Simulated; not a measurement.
# Cu₃N: electron bands

Cu₃N (space group Pm3̄m, No. 221), a = 3.807 Å. The bands below were calculated with the r²SCAN functional (a plane-wave cutoff of 500 eV and 6 × 6 × 6 k-points). Dots are the computed points. Zero is the top of the valence band.

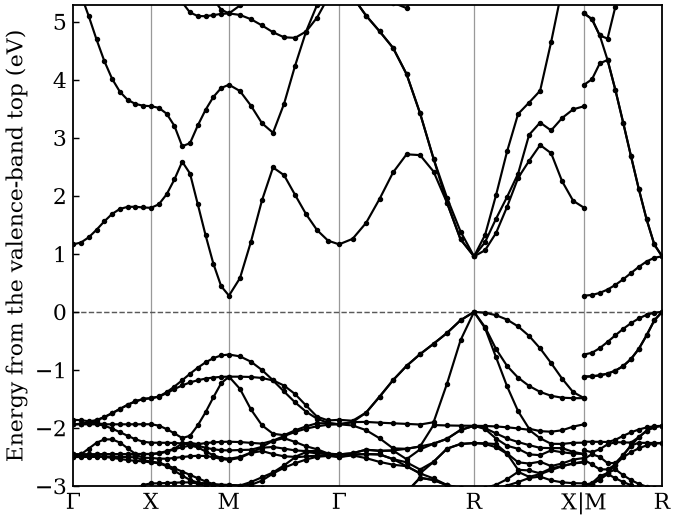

**Where on the path is the highest filled state?** At R.

**Where does the lowest empty state lie?** At M.

**Is the gap on this path direct, and how large is it?** Indirect, 0.28 eV; the smallest vertical gap is 0.85 eV.

The run (SCF, optical response and bands, r2SCAN, Cu3N, 4 atoms, k-mesh 6×6×6, cutoff 500 eV, dense mesh 10×10×10) took 63 s on 4 threads of Intel Xeon at 2.50GHz (Skylake/Cascade Lake), shared host.
